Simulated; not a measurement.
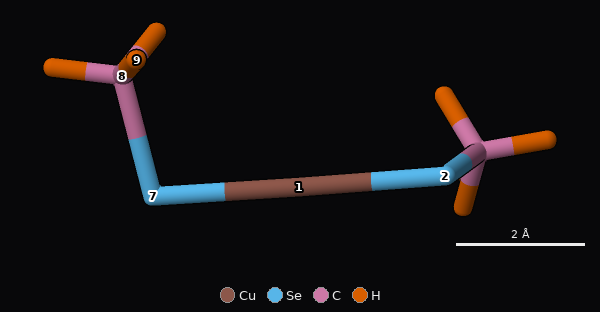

*The structure as given in the input (stick view, seen at a tilt; atoms are numbered from 1 in the order of the input). Sticks mark near contacts.*

Bond lengths as drawn: Cu–Se 2.32 Å, C–H 1.10 Å and C–Se 1.99 Å.

**Run report: C₂H₆CuSe₂ (charge −1), single-point calculation**

C₂H₆CuSe₂, charge −1, computed with RKS PBE/6-31G*.

The geometry comes from this level: B3LYP-D4/def2-SVPD. Figures and captions count atoms from 1; the log counts them from 0 in places.

Input file
```yaml
crystal:
  periodic: [false, false, false]
  atoms:
    - {symbol: Cu, position_ang: [-1.031562, -0.494238, -0.007446]}
    - {symbol: Se, position_ang: [-0.891940, -0.782979, 2.286804]}
    - {symbol: C, position_ang: [0.961173, -1.505594, 2.400350]}
    - {symbol: H, position_ang: [1.028338, -2.478756, 1.896595]}
    - {symbol: H, position_ang: [1.227244, -1.632137, 3.459310]}
    - {symbol: H, position_ang: [1.674829, -0.814651, 1.933358]}
    - {symbol: Se, position_ang: [-1.140011, -0.191111, -2.301810]}
    - {symbol: C, position_ang: [-0.541566, 1.706541, -2.397277]}
    - {symbol: H, position_ang: [-1.262027, 2.365237, -1.894827]}
    - {symbol: H, position_ang: [-0.464767, 2.000714, -3.453616]}
    - {symbol: H, position_ang: [0.440288, 1.826963, -1.921442]}
basis:
  gaussian: {orbitals: "6-31G*"}
total_charge: -1
hamiltonian: {xc: {name: PBE}}
accuracy: high
scf: {omitted_lower_state_checks: [starts]}
output: {forces: true}
```

Hardware: 4 threads of Arm Neoverse N1, 23 GiB of memory available, shared host.

Run as:
```bash
dft run in.yaml --threads 4 --pin off --events-out ev --progress --plain --max-ram 4787MiB
```

What the program printed
```
Functional definition: PBE
  name "PBE"
  cite "Perdew, Burke & Ernzerhof, Phys. Rev. Lett. 77, 3865 (1996) doi:10.1103/PhysRevLett.77.3865"
  parent pbe
  parameter kappa = 0.804
  parameter beta = 0.06672455060314922
  exchange = pbe_x(kappa = kappa, mu = beta*pi^2/3)
  correlation = pbe_c(beta = beta)
these checks for a lower state are left out or cut short: starts
2959 factors; integrals over basis functions are off by at most 4.3e-8 eV
mean field evaluation 1: about -177343.0912 eV, gradient 3.0e2 eV
mean field evaluation 2: about -176886.1067 eV, gradient 4.8e2 eV
mean field evaluation 4: about -177408.0249 eV, gradient 1.3e2 eV
mean field evaluation 8: about -177461.8137 eV, gradient 1.3e0 eV
mean field evaluation 16: about -177461.7953 eV, gradient 2.8e-3 eV
mean field -177461.79527961 eV, -6521.6006886004 hartree, gradient 7.6e-8 eV, S^2 0.000000; 0 other end points of the search recorded, 0 dependent functions left out
the calculation of the forces begins
reference -177461.79528360 eV, -6521.6006887470 hartree; 58, 58 occupied and 90, 90 virtual orbitals, 2959 factors
Total energy: -177461.79528360 eV, -6521.6006887470 hartree
Atom 0 at    -1.031562    -0.494238    -0.007446 Å, force    -0.094576    -0.045490    -0.001989 eV/Å
Atom 1 at    -0.891940    -0.782979     2.286804 Å, force    -0.214310     0.214301    -1.124880 eV/Å
Atom 2 at     0.961173    -1.505594     2.400350 Å, force     0.118765    -0.043653    -0.001831 eV/Å
Atom 3 at     1.028338    -2.478756     1.896595 Å, force     0.002243    -0.084136    -0.032710 eV/Å
Atom 4 at     1.227244    -1.632137     3.459310 Å, force     0.039286    -0.021377     0.134561 eV/Å
Atom 5 at     1.674829    -0.814651     1.933358 Å, force     0.059817     0.061401    -0.027703 eV/Å
Atom 6 at    -1.140011    -0.191111    -2.301810 Å, force     0.017926    -0.309510     1.124644 eV/Å
Atom 7 at    -0.541566     1.706541    -2.397277 Å, force     0.043006     0.124525     0.003593 eV/Å
Atom 8 at    -1.262027     2.365237    -1.894827 Å, force    -0.064337     0.053031     0.031877 eV/Å
Atom 9 at    -0.464767     2.000714    -3.453616 Å, force     0.008549     0.043964    -0.133552 eV/Å
Atom 10 at     0.440288     1.826963    -1.921442 Å, force     0.083631     0.006944     0.027991 eV/Å
Dipole moment:     0.364860     0.174854     0.002821 e Å
Checks for a lower state left out: starts
```

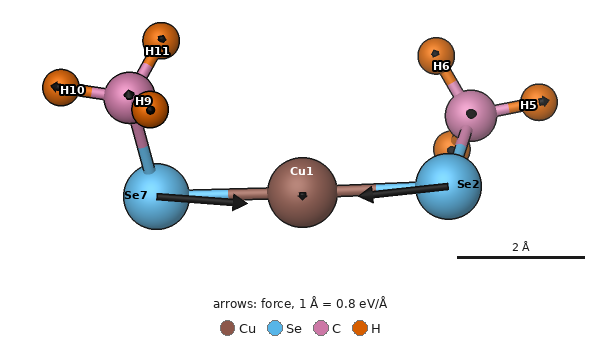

*Forces on the atoms as black arrows (ball-and-stick view, seen at a tilt; atoms are numbered from 1 in the order of the input).*

The largest act on Se2, Se7 (1.17 eV/Å). The geometry is not a stationary point of this energy.

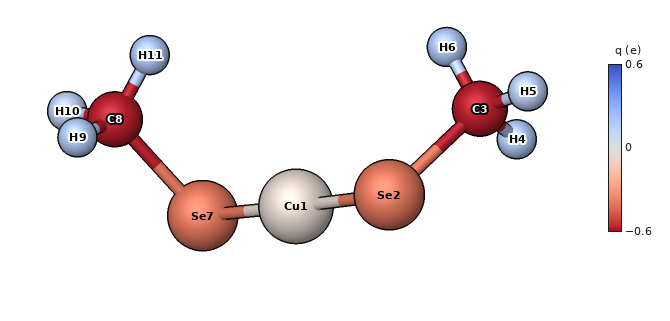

*Mulliken charges, as the colour of each atom (ball-and-stick view, seen at a tilt; atoms are numbered from 1 in the order of the input; Mulliken charges depend strongly on the basis).*

By element: Cu −0.04, Se −0.38, C −0.57 and H +0.14 to +0.17 e.

Summary

- outcome: converged
- total energy: −177461.7953 eV
- SCF solution under orbital rotations: stable
- largest force (length of the vector): 1.167 eV/Å
- wall time: 17 s (CPU time 58 s)
- peak memory: 0.52 GiB
